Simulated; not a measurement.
**Ionisation energy and size from K⁺ to Co⁺**

Aim: how ionisation energy and size change along these elements, and how far this level of theory lands from NIST. Each species and its ion are run in their NIST ground configurations.

The numbers are computed with a radial shooting solver on a logarithmic mesh, Libxc functionals (scalar-relativistic Kohn-Sham, LDA (Slater exchange, Perdew-Wang correlation), spin-polarised, spherical densities, point nucleus; open shells are filled with parallel spins first), except any that are marked as measured or tabulated.

## Step 1: The system

```
species : K⁺, Ca⁺, Sc⁺, Ti⁺, V⁺, Cr⁺, Mn⁺, Fe⁺, Co⁺
runs    : 18, each species and its next ion
```

## Step 2: K⁺, [Ar]

Input:

```text
Z 19
configuration [Ar]
relativity scalar-relativistic
functional lda,pw
spin polarised
nucleus point
c 137.035999084
```

## Step 3: K²⁺, [Ne] 3s2 3p5

Input:

```text
Z 19
configuration [Ne] 3s2 3p5
relativity scalar-relativistic
functional lda,pw
spin polarised
nucleus point
c 137.035999084
```

## Step 4: Ca⁺, [Ar] 4s1

Input:

```text
Z 20
configuration [Ar] 4s1
relativity scalar-relativistic
functional lda,pw
spin polarised
nucleus point
c 137.035999084
```

## Step 5: Ca²⁺, [Ar]

Input:

```text
Z 20
configuration [Ar]
relativity scalar-relativistic
functional lda,pw
spin polarised
nucleus point
c 137.035999084
```

## Step 6: Sc⁺, [Ar] 3d1 4s1

Input:

```text
Z 21
configuration [Ar] 3d1 4s1
relativity scalar-relativistic
functional lda,pw
spin polarised
nucleus point
c 137.035999084
```

## Step 7: Sc²⁺, [Ar] 3d1

Input:

```text
Z 21
configuration [Ar] 3d1
relativity scalar-relativistic
functional lda,pw
spin polarised
nucleus point
c 137.035999084
```

## Step 8: Ti⁺, [Ar] 3d2 4s1

Input:

```text
Z 22
configuration [Ar] 3d2 4s1
relativity scalar-relativistic
functional lda,pw
spin polarised
nucleus point
c 137.035999084
```

## Step 9: Ti²⁺, [Ar] 3d2

Input:

```text
Z 22
configuration [Ar] 3d2
relativity scalar-relativistic
functional lda,pw
spin polarised
nucleus point
c 137.035999084
```

## Step 10: V⁺, [Ar] 3d4

Input:

```text
Z 23
configuration [Ar] 3d4
relativity scalar-relativistic
functional lda,pw
spin polarised
nucleus point
c 137.035999084
```

## Step 11: V²⁺, [Ar] 3d3

Input:

```text
Z 23
configuration [Ar] 3d3
relativity scalar-relativistic
functional lda,pw
spin polarised
nucleus point
c 137.035999084
```

## Step 12: Cr⁺, [Ar] 3d5

Input:

```text
Z 24
configuration [Ar] 3d5
relativity scalar-relativistic
functional lda,pw
spin polarised
nucleus point
c 137.035999084
```

## Step 13: Cr²⁺, [Ar] 3d4

Input:

```text
Z 24
configuration [Ar] 3d4
relativity scalar-relativistic
functional lda,pw
spin polarised
nucleus point
c 137.035999084
```

## Step 14: Mn⁺, [Ar] 3d5 4s1

Input:

```text
Z 25
configuration [Ar] 3d5 4s1
relativity scalar-relativistic
functional lda,pw
spin polarised
nucleus point
c 137.035999084
```

## Step 15: Mn²⁺, [Ar] 3d5

Input:

```text
Z 25
configuration [Ar] 3d5
relativity scalar-relativistic
functional lda,pw
spin polarised
nucleus point
c 137.035999084
```

## Step 16: Fe⁺, [Ar] 3d6 4s1

Input:

```text
Z 26
configuration [Ar] 3d6 4s1
relativity scalar-relativistic
functional lda,pw
spin polarised
nucleus point
c 137.035999084
```

## Step 17: Fe²⁺, [Ar] 3d6

Input:

```text
Z 26
configuration [Ar] 3d6
relativity scalar-relativistic
functional lda,pw
spin polarised
nucleus point
c 137.035999084
```

## Step 18: Co⁺, [Ar] 3d8

Input:

```text
Z 27
configuration [Ar] 3d8
relativity scalar-relativistic
functional lda,pw
spin polarised
nucleus point
c 137.035999084
```

## Step 19: Co²⁺, [Ar] 3d7

Input:

```text
Z 27
configuration [Ar] 3d7
relativity scalar-relativistic
functional lda,pw
spin polarised
nucleus point
c 137.035999084
```

**Question.** What will these runs give? Wanted: for each run, species; configuration; Δ-SCF; NIST; −ε(HOMO); its level; widest level; its <r>.

**Answer**, as computed:

| species | configuration | Δ-SCF (eV) | NIST (eV) | −ε(HOMO) (eV) | its level | widest level | its <r> (bohr) |
| --- | --- | --- | --- | --- | --- | --- | --- |
| K⁺ | [Ar] | 31.734 | 31.625 (exp.) | 24.973 | 3p | 3p | 1.43 |
| Ca⁺ | [Ar] 4s1 | 12.162 | 11.872 (exp.) | 9.496 | 4s | 4s | 3.54 |
| Sc⁺ | [Ar] 3d1 4s1 | 13.323 | 12.800 (exp.) | 10.403 | 4s | 4s | 3.29 |
| Ti⁺ | [Ar] 3d2 4s1 | 14.260 | 13.576 (exp.) | 11.126 | 4s | 4s | 3.11 |
| V⁺ | [Ar] 3d4 | 16.002 | 14.63 (exp.) | 10.051 | 3d | 3d | 1.51 |
| Cr⁺ | [Ar] 3d5 | 17.448 | 16.486 (exp.) | 11.120 | 3d | 3d | 1.38 |
| Mn⁺ | [Ar] 3d5 4s1 | 16.522 | 15.640 (exp.) | 12.855 | 4s | 4s | 2.72 |
| Fe⁺ | [Ar] 3d6 4s1 | 17.091 | 16.199 (exp.) | 13.296 | 4s | 4s | 2.64 |
| Co⁺ | [Ar] 3d8 | 18.377 | 17.084 (exp.) | 11.622 | 3d | 3d | 1.17 |

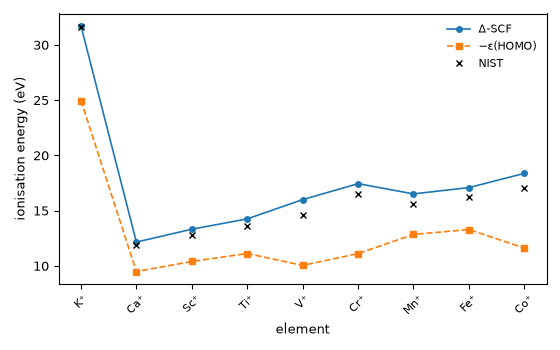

Computed and tabulated ionisation energies along the set.

**Reading.** Reference values: NIST Atomic Spectra Database (exp. measured, semi-emp. semi-empirical, theory a theoretical value adopted there). By these runs, which need not match the measured order, K⁺ holds its electron most tightly (31.734 eV) and Ca⁺ least (12.162 eV); the widest outer orbital is the 4s of Ca⁺. Against the measured or semi-empirical entries the Δ-SCF values err by +5.1 % on average (signed), at worst +9.3 % (V⁺). Open shells are spherical and high-spin; term and fine-structure splittings are not resolved.

**Sources of the measured values.**

From NIST Atomic Spectra Database: ionisation energy of K⁺ 31.625 eV; ionisation energy of Ca⁺ 11.8717 eV; ionisation energy of Sc⁺ 12.7998 eV; ionisation energy of Ti⁺ 13.5755 ± 0.0025 eV; ionisation energy of V⁺ 14.634 ± 0.007 eV; ionisation energy of Cr⁺ 16.4863 eV; ionisation energy of Mn⁺ 15.64 eV; ionisation energy of Fe⁺ 16.1992 eV.

Time and hardware: 18 timed runs behind this took 0.09 to 0.14 s of wall time each (median 0.12 s), on one thread (processor not recorded).
